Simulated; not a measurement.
# Al₂H₂ (singlet): SPW92, PBE, r2SCAN, PBE0, B3LYP over a scan of the distance Al1–Al2, cc-pVDZ

How well do these functionals follow the top wave-function level for Al₂H₂ (singlet) over a scan of the distance Al1–Al2?

Computed with an electronic-structure code, Gaussian basis. Level: cc-pVDZ, all electrons in the functionals.

To be run: SPW92, PBE, r2SCAN, PBE0, B3LYP, at 2.343 Å; 2.635 Å; 2.964 Å; 3.678 Å; 4.925 Å; 6.978 Å.

2 further runs of the same task are left out: 2 for a known fault of the program. Runs told in other sessions of the task aren't counted.

## (1) The system

The geometry derives from a PBE0/def2-TZVP stationary point (not a proven minimum). One bond is set to the value named and the two fragments are kept rigid.

4 atoms, charge 0, spin multiplicity 1.

Atoms are counted from 1 here; the program's logs count them from 0.

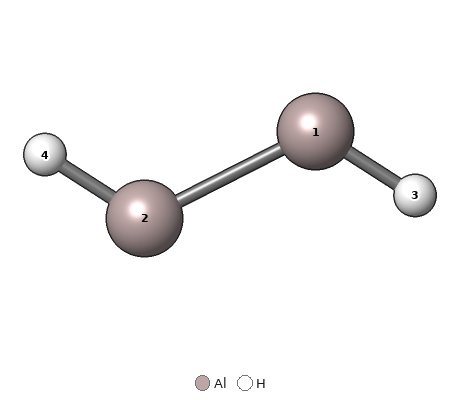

The structure; aluminium light grey, hydrogen white; atoms are numbered from 1 in the order of the file.

No dispersion term is added. B3LYP takes the VWN-RPA correlation.

The geometry shown and the zero of energy belong to the point 2.635 Å. The yardstick, RCCSDTQ, and other wave-function levels (R restricted, U unrestricted, valence and pair active spaces) come from earlier runs.

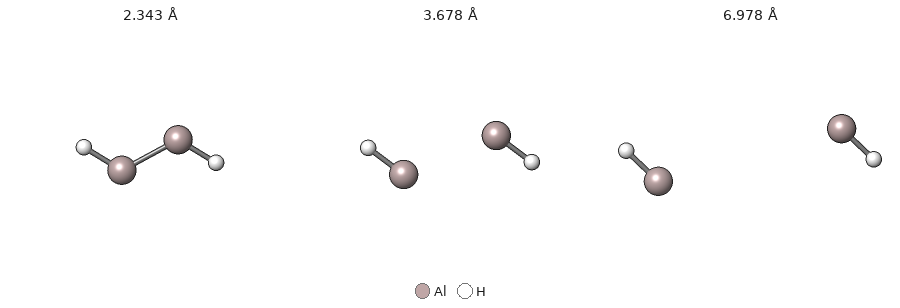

Three points of the scan; sticks are drawn by distance.

## (2) SPW92, 2.343 Å

Input file in.yaml:

```yaml
crystal:
  periodic: [false, false, false]
  atoms:
    - {symbol: Al, position_ang: [0.000000, -0.136508, 1.163520]}
    - {symbol: Al, position_ang: [0.000000, 0.136508, -1.163520]}
    - {symbol: H, position_ang: [0.000000, 1.160894, 2.137647]}
    - {symbol: H, position_ang: [0.000000, -1.160894, -2.137647]}
basis:
  gaussian: {orbitals: cc-pVDZ}
magnetization: {spin_polarized: true, initial_magnetization: 0}
hamiltonian: {xc: {name: SPW92}}
```

Launch:

```sh
dft run in.yaml --threads 1 --pin off --events-out ev --progress --plain --max-ram 2816MiB --backend cpu
```

Standard output, shortened:

```text
Functional definition: SPW92
  name "SPW92"
  cite "Dirac, Proc. Camb. Phil. Soc. 26, 376 (1930) doi:10.1017/S0305004100016108"
  cite "Slater, Phys. Rev. 81, 385 (1951) doi:10.1103/PhysRev.81.385"
  cite "Perdew & Wang, Phys. Rev. B 45, 13244 (1992) doi:10.1103/PhysRevB.45.13244"
[...]
448 factors; integrals over basis functions are off by at most 1.1e-3 eV
[...]
mean field -13165.67939556 eV, -483.8297937688 hartree, gradient 1.2e-6 eV, S^2 0.000000; 5 other end points of the search recorded, 0 dependent functions left out
reference -13165.67943032 eV, -483.8297950461 hartree; 14, 14 occupied and 32, 32 virtual orbitals, 448 factors
Total energy: -13165.67943032 eV, -483.8297950461 hartree
```

It took 0.95 s on 1 thread of AMD EPYC 7R13, shared host.

From the report: ⟨S²⟩ of the determinant 0.000 (pure singlet: 0.00).

## (3) SPW92, 2.635 Å

Input file in.yaml:

```yaml
crystal:
  periodic: [false, false, false]
  atoms:
    - {symbol: Al, position_ang: [0.000000, -0.153504, 1.308389]}
    - {symbol: Al, position_ang: [0.000000, 0.153504, -1.308389]}
    - {symbol: H, position_ang: [0.000000, 1.143898, 2.282516]}
    - {symbol: H, position_ang: [0.000000, -1.143898, -2.282516]}
basis:
  gaussian: {orbitals: cc-pVDZ}
magnetization: {spin_polarized: true, initial_magnetization: 0}
hamiltonian: {xc: {name: SPW92}}
```

Launched as before.

Standard output, shortened:

```text
Functional definition: SPW92
  name "SPW92"
  cite "Dirac, Proc. Camb. Phil. Soc. 26, 376 (1930) doi:10.1017/S0305004100016108"
  cite "Slater, Phys. Rev. 81, 385 (1951) doi:10.1103/PhysRev.81.385"
  cite "Perdew & Wang, Phys. Rev. B 45, 13244 (1992) doi:10.1103/PhysRevB.45.13244"
[...]
448 factors; integrals over basis functions are off by at most 1.1e-3 eV
[...]
mean field -13165.89379810 eV, -483.8376729168 hartree, gradient 5.9e-6 eV, S^2 0.000000; 5 other end points of the search recorded, 0 dependent functions left out
reference -13165.89383354 eV, -483.8376742192 hartree; 14, 14 occupied and 32, 32 virtual orbitals, 448 factors
Total energy: -13165.89383354 eV, -483.8376742192 hartree
```

It took 0.85 s on 1 thread of AMD EPYC 7R13, shared host.

From the report: ⟨S²⟩ of the determinant 0.000 (pure singlet: 0.00).

## (4) SPW92, 2.964 Å

Input file in.yaml:

```yaml
crystal:
  periodic: [false, false, false]
  atoms:
    - {symbol: Al, position_ang: [0.000000, -0.172688, 1.471904]}
    - {symbol: Al, position_ang: [0.000000, 0.172688, -1.471904]}
    - {symbol: H, position_ang: [0.000000, 1.124714, 2.446031]}
    - {symbol: H, position_ang: [0.000000, -1.124714, -2.446031]}
basis:
  gaussian: {orbitals: cc-pVDZ}
magnetization: {spin_polarized: true, initial_magnetization: 0}
hamiltonian: {xc: {name: SPW92}}
```

Launched as before.

Standard output, shortened:

```text
Functional definition: SPW92
  name "SPW92"
  cite "Dirac, Proc. Camb. Phil. Soc. 26, 376 (1930) doi:10.1017/S0305004100016108"
  cite "Slater, Phys. Rev. 81, 385 (1951) doi:10.1103/PhysRev.81.385"
  cite "Perdew & Wang, Phys. Rev. B 45, 13244 (1992) doi:10.1103/PhysRevB.45.13244"
[...]
448 factors; integrals over basis functions are off by at most 1.1e-3 eV
[...]
mean field -13165.71103204 eV, -483.8309563879 hartree, gradient 1.2e-5 eV, S^2 0.000000; 6 other end points of the search recorded, 0 dependent functions left out
reference -13165.71106850 eV, -483.8309577278 hartree; 14, 14 occupied and 32, 32 virtual orbitals, 448 factors
Total energy: -13165.71106850 eV, -483.8309577278 hartree
```

It took 0.91 s on 1 thread of AMD EPYC 7R13, shared host.

From the report: ⟨S²⟩ of the determinant 0.000 (pure singlet: 0.00).

From 2.635 Å: +17.6 kJ/mol.

## (5) SPW92, 3.678 Å

Input file in.yaml:

```yaml
crystal:
  periodic: [false, false, false]
  atoms:
    - {symbol: Al, position_ang: [0.000000, -0.214287, 1.826473]}
    - {symbol: Al, position_ang: [0.000000, 0.214287, -1.826473]}
    - {symbol: H, position_ang: [0.000000, 1.083115, 2.800600]}
    - {symbol: H, position_ang: [0.000000, -1.083115, -2.800600]}
basis:
  gaussian: {orbitals: cc-pVDZ}
magnetization: {spin_polarized: true, initial_magnetization: 0}
hamiltonian: {xc: {name: SPW92}}
```

Same command.

Standard output, shortened:

```text
Functional definition: SPW92
  name "SPW92"
  cite "Dirac, Proc. Camb. Phil. Soc. 26, 376 (1930) doi:10.1017/S0305004100016108"
  cite "Slater, Phys. Rev. 81, 385 (1951) doi:10.1103/PhysRev.81.385"
  cite "Perdew & Wang, Phys. Rev. B 45, 13244 (1992) doi:10.1103/PhysRevB.45.13244"
[...]
448 factors; integrals over basis functions are off by at most 1.2e-3 eV
[...]
mean field -13165.15280718 eV, -483.8104420028 hartree, gradient 6.0e-6 eV, S^2 0.000000; 1 other end points of the search recorded, 0 dependent functions left out
reference -13165.15284572 eV, -483.8104434193 hartree; 14, 14 occupied and 32, 32 virtual orbitals, 448 factors
Total energy: -13165.15284572 eV, -483.8104434193 hartree
```

Wall time 0.52 s (1 thread of AMD EPYC 7R13, shared host).

From the report: ⟨S²⟩ of the determinant 0.000 (pure singlet: 0.00).

From 2.635 Å: +71.5 kJ/mol.

## (6) SPW92, 4.925 Å

Input file in.yaml:

```yaml
crystal:
  periodic: [false, false, false]
  atoms:
    - {symbol: Al, position_ang: [0.000000, -0.286940, 2.445725]}
    - {symbol: Al, position_ang: [0.000000, 0.286940, -2.445725]}
    - {symbol: H, position_ang: [0.000000, 1.010462, 3.419852]}
    - {symbol: H, position_ang: [0.000000, -1.010462, -3.419852]}
basis:
  gaussian: {orbitals: cc-pVDZ}
magnetization: {spin_polarized: true, initial_magnetization: 0}
hamiltonian: {xc: {name: SPW92}}
```

Same command.

Standard output, shortened:

```text
Functional definition: SPW92
  name "SPW92"
  cite "Dirac, Proc. Camb. Phil. Soc. 26, 376 (1930) doi:10.1017/S0305004100016108"
  cite "Slater, Phys. Rev. 81, 385 (1951) doi:10.1103/PhysRev.81.385"
  cite "Perdew & Wang, Phys. Rev. B 45, 13244 (1992) doi:10.1103/PhysRevB.45.13244"
[...]
448 factors; integrals over basis functions are off by at most 1.2e-3 eV
[...]
mean field -13164.75385556 eV, -483.7957808010 hartree, gradient 1.2e-5 eV, S^2 0.000000; 1 other end points of the search recorded, 0 dependent functions left out
reference -13164.75389774 eV, -483.7957823513 hartree; 14, 14 occupied and 32, 32 virtual orbitals, 448 factors
Total energy: -13164.75389774 eV, -483.7957823513 hartree
```

Run time: 0.45 s. Hardware: 1 thread of AMD EPYC 7R13, shared host.

From the report: ⟨S²⟩ of the determinant 0.000 (pure singlet: 0.00).

From 2.635 Å: +110.0 kJ/mol.

## (7) SPW92, 6.978 Å

Input file in.yaml:

```yaml
crystal:
  periodic: [false, false, false]
  atoms:
    - {symbol: Al, position_ang: [0.000000, -0.406551, 3.465233]}
    - {symbol: Al, position_ang: [0.000000, 0.406551, -3.465233]}
    - {symbol: H, position_ang: [0.000000, 0.890851, 4.439360]}
    - {symbol: H, position_ang: [0.000000, -0.890851, -4.439360]}
basis:
  gaussian: {orbitals: cc-pVDZ}
magnetization: {spin_polarized: true, initial_magnetization: 0}
hamiltonian: {xc: {name: SPW92}}
```

The command is unchanged.

Standard output, shortened:

```text
Functional definition: SPW92
  name "SPW92"
  cite "Dirac, Proc. Camb. Phil. Soc. 26, 376 (1930) doi:10.1017/S0305004100016108"
  cite "Slater, Phys. Rev. 81, 385 (1951) doi:10.1103/PhysRev.81.385"
  cite "Perdew & Wang, Phys. Rev. B 45, 13244 (1992) doi:10.1103/PhysRevB.45.13244"
[...]
448 factors; integrals over basis functions are off by at most 1.2e-3 eV
[...]
mean field -13164.66722417 eV, -483.7925971564 hartree, gradient 1.2e-5 eV, S^2 0.000000; 1 other end points of the search recorded, 0 dependent functions left out
reference -13164.66727061 eV, -483.7925988628 hartree; 14, 14 occupied and 32, 32 virtual orbitals, 448 factors
Total energy: -13164.66727061 eV, -483.7925988628 hartree
```

Wall time 0.39 s (1 thread of AMD EPYC 7R13, shared host).

From the report: ⟨S²⟩ of the determinant 0.000 (pure singlet: 0.00).

From 2.635 Å: +118.3 kJ/mol.

## (8) PBE, 2.343 Å

Input file in.yaml:

```yaml
crystal:
  periodic: [false, false, false]
  atoms:
    - {symbol: Al, position_ang: [0.000000, -0.136508, 1.163520]}
    - {symbol: Al, position_ang: [0.000000, 0.136508, -1.163520]}
    - {symbol: H, position_ang: [0.000000, 1.160894, 2.137647]}
    - {symbol: H, position_ang: [0.000000, -1.160894, -2.137647]}
basis:
  gaussian: {orbitals: cc-pVDZ}
magnetization: {spin_polarized: true, initial_magnetization: 0}
hamiltonian: {xc: {name: PBE}}
output: {orbitals: {seedname: orbitals}}
```

The command is unchanged.

Standard output, shortened:

```text
Functional definition: PBE
  name "PBE"
  cite "Perdew, Burke & Ernzerhof, Phys. Rev. Lett. 77, 3865 (1996) doi:10.1103/PhysRevLett.77.3865"
  parent pbe
[...]
448 factors; integrals over basis functions are off by at most 1.1e-3 eV
[...]
mean field -13216.15627327 eV, -485.6847848101 hartree, gradient 1.7e-5 eV, S^2 0.299014; 8 other end points of the search recorded, 0 dependent functions left out
reference -13216.15631111 eV, -485.6847862006 hartree; 14, 14 occupied and 32, 32 virtual orbitals, 448 factors
Total energy: -13216.15631111 eV, -485.6847862006 hartree
```

Wall time 2.9 s (1 thread of AMD EPYC 7R13, shared host).

From the report: ⟨S²⟩ of the determinant 0.299 (pure singlet: 0.00).

## (9) PBE, 2.635 Å

Input file in.yaml:

```yaml
crystal:
  periodic: [false, false, false]
  atoms:
    - {symbol: Al, position_ang: [0.000000, -0.153504, 1.308389]}
    - {symbol: Al, position_ang: [0.000000, 0.153504, -1.308389]}
    - {symbol: H, position_ang: [0.000000, 1.143898, 2.282516]}
    - {symbol: H, position_ang: [0.000000, -1.143898, -2.282516]}
basis:
  gaussian: {orbitals: cc-pVDZ}
magnetization: {spin_polarized: true, initial_magnetization: 0}
hamiltonian: {xc: {name: PBE}}
output: {orbitals: {seedname: orbitals}}
```

Same command.

Standard output, shortened:

```text
Functional definition: PBE
  name "PBE"
  cite "Perdew, Burke & Ernzerhof, Phys. Rev. Lett. 77, 3865 (1996) doi:10.1103/PhysRevLett.77.3865"
  parent pbe
[...]
448 factors; integrals over basis functions are off by at most 1.1e-3 eV
[...]
mean field -13216.41682929 eV, -485.6943600672 hartree, gradient 1.2e-6 eV, S^2 0.000000; 5 other end points of the search recorded, 0 dependent functions left out
reference -13216.41686680 eV, -485.6943614458 hartree; 14, 14 occupied and 32, 32 virtual orbitals, 448 factors
Total energy: -13216.41686680 eV, -485.6943614458 hartree
```

It took 2.1 s on 1 thread of AMD EPYC 7R13, shared host.

From the report: ⟨S²⟩ of the determinant 0.000 (pure singlet: 0.00).

## (10) PBE, 2.964 Å

Input file in.yaml:

```yaml
crystal:
  periodic: [false, false, false]
  atoms:
    - {symbol: Al, position_ang: [0.000000, -0.172688, 1.471904]}
    - {symbol: Al, position_ang: [0.000000, 0.172688, -1.471904]}
    - {symbol: H, position_ang: [0.000000, 1.124714, 2.446031]}
    - {symbol: H, position_ang: [0.000000, -1.124714, -2.446031]}
basis:
  gaussian: {orbitals: cc-pVDZ}
magnetization: {spin_polarized: true, initial_magnetization: 0}
hamiltonian: {xc: {name: PBE}}
output: {orbitals: {seedname: orbitals}}
```

The command is unchanged.

Standard output, shortened:

```text
Functional definition: PBE
  name "PBE"
  cite "Perdew, Burke & Ernzerhof, Phys. Rev. Lett. 77, 3865 (1996) doi:10.1103/PhysRevLett.77.3865"
  parent pbe
[...]
448 factors; integrals over basis functions are off by at most 1.1e-3 eV
[...]
mean field -13216.28273909 eV, -485.6894323433 hartree, gradient 2.7e-6 eV, S^2 0.000000; 6 other end points of the search recorded, 0 dependent functions left out
reference -13216.28277771 eV, -485.6894337625 hartree; 14, 14 occupied and 32, 32 virtual orbitals, 448 factors
Total energy: -13216.28277771 eV, -485.6894337625 hartree
```

Run time: 1.9 s. Hardware: 1 thread of AMD EPYC 7R13, shared host.

From the report: ⟨S²⟩ of the determinant 0.000 (pure singlet: 0.00).

From 2.635 Å: +12.9 kJ/mol.

## (11) PBE, 3.678 Å

Input file in.yaml:

```yaml
crystal:
  periodic: [false, false, false]
  atoms:
    - {symbol: Al, position_ang: [0.000000, -0.214287, 1.826473]}
    - {symbol: Al, position_ang: [0.000000, 0.214287, -1.826473]}
    - {symbol: H, position_ang: [0.000000, 1.083115, 2.800600]}
    - {symbol: H, position_ang: [0.000000, -1.083115, -2.800600]}
basis:
  gaussian: {orbitals: cc-pVDZ}
magnetization: {spin_polarized: true, initial_magnetization: 0}
hamiltonian: {xc: {name: PBE}}
output: {orbitals: {seedname: orbitals}}
```

Launched as before.

Standard output, shortened:

```text
Functional definition: PBE
  name "PBE"
  cite "Perdew, Burke & Ernzerhof, Phys. Rev. Lett. 77, 3865 (1996) doi:10.1103/PhysRevLett.77.3865"
  parent pbe
[...]
448 factors; integrals over basis functions are off by at most 1.2e-3 eV
[...]
mean field -13215.79501302 eV, -485.6715087407 hartree, gradient 3.7e-6 eV, S^2 0.000000; 3 other end points of the search recorded, 0 dependent functions left out
reference -13215.79505379 eV, -485.6715102391 hartree; 14, 14 occupied and 32, 32 virtual orbitals, 448 factors
Total energy: -13215.79505379 eV, -485.6715102391 hartree
```

It took 1.1 s on 1 thread of AMD EPYC 7R13, shared host.

From the report: ⟨S²⟩ of the determinant 0.000 (pure singlet: 0.00).

From 2.635 Å: +60.0 kJ/mol.

## (12) PBE, 4.925 Å

Input file in.yaml:

```yaml
crystal:
  periodic: [false, false, false]
  atoms:
    - {symbol: Al, position_ang: [0.000000, -0.286940, 2.445725]}
    - {symbol: Al, position_ang: [0.000000, 0.286940, -2.445725]}
    - {symbol: H, position_ang: [0.000000, 1.010462, 3.419852]}
    - {symbol: H, position_ang: [0.000000, -1.010462, -3.419852]}
basis:
  gaussian: {orbitals: cc-pVDZ}
magnetization: {spin_polarized: true, initial_magnetization: 0}
hamiltonian: {xc: {name: PBE}}
output: {orbitals: {seedname: orbitals}}
```

The command is unchanged.

Standard output, shortened:

```text
Functional definition: PBE
  name "PBE"
  cite "Perdew, Burke & Ernzerhof, Phys. Rev. Lett. 77, 3865 (1996) doi:10.1103/PhysRevLett.77.3865"
  parent pbe
[...]
448 factors; integrals over basis functions are off by at most 1.2e-3 eV
[...]
mean field -13215.46933434 eV, -485.6595402701 hartree, gradient 2.9e-5 eV, S^2 0.000000; 2 other end points of the search recorded, 0 dependent functions left out
reference -13215.46937897 eV, -485.6595419102 hartree; 14, 14 occupied and 32, 32 virtual orbitals, 448 factors
Total energy: -13215.46937897 eV, -485.6595419102 hartree
```

Wall time 0.94 s (1 thread of AMD EPYC 7R13, shared host).

From the report: ⟨S²⟩ of the determinant 0.000 (pure singlet: 0.00).

From 2.635 Å: +91.4 kJ/mol.

## (13) PBE, 6.978 Å

Input file in.yaml:

```yaml
crystal:
  periodic: [false, false, false]
  atoms:
    - {symbol: Al, position_ang: [0.000000, -0.406551, 3.465233]}
    - {symbol: Al, position_ang: [0.000000, 0.406551, -3.465233]}
    - {symbol: H, position_ang: [0.000000, 0.890851, 4.439360]}
    - {symbol: H, position_ang: [0.000000, -0.890851, -4.439360]}
basis:
  gaussian: {orbitals: cc-pVDZ}
magnetization: {spin_polarized: true, initial_magnetization: 0}
hamiltonian: {xc: {name: PBE}}
output: {orbitals: {seedname: orbitals}}
```

The command is unchanged.

Standard output, shortened:

```text
Functional definition: PBE
  name "PBE"
  cite "Perdew, Burke & Ernzerhof, Phys. Rev. Lett. 77, 3865 (1996) doi:10.1103/PhysRevLett.77.3865"
  parent pbe
[...]
448 factors; integrals over basis functions are off by at most 1.2e-3 eV
[...]
mean field -13215.40689712 eV, -485.6572457446 hartree, gradient 9.4e-6 eV, S^2 0.000000; 2 other end points of the search recorded, 0 dependent functions left out
reference -13215.40694622 eV, -485.6572475488 hartree; 14, 14 occupied and 32, 32 virtual orbitals, 448 factors
Total energy: -13215.40694622 eV, -485.6572475488 hartree
```

It took 0.76 s on 1 thread of AMD EPYC 7R13, shared host.

From the report: ⟨S²⟩ of the determinant 0.000 (pure singlet: 0.00).

From 2.635 Å: +97.4 kJ/mol.

## (14) r2SCAN, 2.343 Å

Input file in.yaml:

```yaml
crystal:
  periodic: [false, false, false]
  atoms:
    - {symbol: Al, position_ang: [0.000000, -0.136508, 1.163520]}
    - {symbol: Al, position_ang: [0.000000, 0.136508, -1.163520]}
    - {symbol: H, position_ang: [0.000000, 1.160894, 2.137647]}
    - {symbol: H, position_ang: [0.000000, -1.160894, -2.137647]}
basis:
  gaussian: {orbitals: cc-pVDZ}
magnetization: {spin_polarized: true, initial_magnetization: 0}
hamiltonian: {xc: {name: r2SCAN}}
output: {forces: true}
```

Same command.

Standard output:

```text
Functional definition: r2SCAN
  name "r2SCAN"
  cite "Furness, Kaplan, Ning, Perdew & Sun, J. Phys. Chem. Lett. 11, 8208 (2020) doi:10.1021/acs.jpclett.0c02405"
  cite "Furness, Kaplan, Ning, Perdew & Sun, J. Phys. Chem. Lett. 11, 9248 (2020) doi:10.1021/acs.jpclett.0c03077"
  parent r2scan
  parameter k0 = 0.174
  parameter k1 = 0.065
  parameter a1 = 4.9479
  exchange = r2scan_x(k0 = k0, k1 = k1, a1 = a1)
  correlation = r2scan_c
448 factors; integrals over basis functions are off by at most 1.1e-3 eV
mean field evaluation 1: about -13221.2981 eV, gradient 8.0e0 eV
mean field evaluation 2: about -13221.7409 eV, gradient 4.5e0 eV
mean field evaluation 4: about -13221.9787 eV, gradient 1.7e-1 eV
mean field evaluation 8: about -13221.9752 eV, gradient 1.6e-3 eV
mean field evaluation 16: about -13221.9736 eV, gradient 2.1e-1 eV
mean field evaluation 32: about -13222.0813 eV, gradient 2.4e-5 eV
mean field evaluation 64: about -13221.2981 eV, gradient 8.0e0 eV
mean field evaluation 96: about -13221.7073 eV, gradient 1.2e0 eV
mean field -13222.08126335 eV, -485.9025241796 hartree, gradient 2.1e-5 eV, S^2 0.591079; 11 other end points of the search recorded, 0 dependent functions left out
the calculation of the forces begins
reference -13222.08127868 eV, -485.9025247430 hartree; 14, 14 occupied and 32, 32 virtual orbitals, 448 factors
Total energy: -13222.08127868 eV, -485.9025247430 hartree
Atom 0 at     0.000000    -0.136508     1.163520 Å, force    -0.000000     0.361114     1.656412 eV/Å
Atom 1 at     0.000000     0.136508    -1.163520 Å, force     0.000000    -0.361114    -1.656412 eV/Å
Atom 2 at     0.000000     1.160894     2.137647 Å, force     0.000000    -0.187574     0.211312 eV/Å
Atom 3 at     0.000000    -1.160894    -2.137647 Å, force    -0.000000     0.187574    -0.211312 eV/Å
Dipole moment:    -0.000000    -0.000000     0.000000 e Å
```

Wall time 13 s (1 thread of AMD EPYC 7R13, shared host).

From the report: ⟨S²⟩ of the determinant 0.591 (pure singlet: 0.00). The determinant of r2SCAN (⟨S²⟩ 0.59) is far from a pure spin state, so its energy mixes those of several spin states; that is harmless only where they are near-degenerate.

## (15) r2SCAN, 2.635 Å

Input file in.yaml:

```yaml
crystal:
  periodic: [false, false, false]
  atoms:
    - {symbol: Al, position_ang: [0.000000, -0.153504, 1.308389]}
    - {symbol: Al, position_ang: [0.000000, 0.153504, -1.308389]}
    - {symbol: H, position_ang: [0.000000, 1.143898, 2.282516]}
    - {symbol: H, position_ang: [0.000000, -1.143898, -2.282516]}
basis:
  gaussian: {orbitals: cc-pVDZ}
magnetization: {spin_polarized: true, initial_magnetization: 0}
hamiltonian: {xc: {name: r2SCAN}}
```

The command is unchanged.

Standard output, shortened:

```text
Functional definition: r2SCAN
  name "r2SCAN"
  cite "Furness, Kaplan, Ning, Perdew & Sun, J. Phys. Chem. Lett. 11, 8208 (2020) doi:10.1021/acs.jpclett.0c02405"
  cite "Furness, Kaplan, Ning, Perdew & Sun, J. Phys. Chem. Lett. 11, 9248 (2020) doi:10.1021/acs.jpclett.0c03077"
  parent r2scan
[...]
448 factors; integrals over basis functions are off by at most 1.1e-3 eV
[...]
mean field -13222.26986757 eV, -485.9094552567 hartree, gradient 3.3e-6 eV, S^2 0.368138; 9 other end points of the search recorded, 0 dependent functions left out
reference -13222.26988327 eV, -485.9094558338 hartree; 14, 14 occupied and 32, 32 virtual orbitals, 448 factors
Total energy: -13222.26988327 eV, -485.9094558338 hartree
```

Wall time 9 s (1 thread of AMD EPYC 7R13, shared host).

From the report: ⟨S²⟩ of the determinant 0.368 (pure singlet: 0.00).

(Continued in part 2 of 3.)
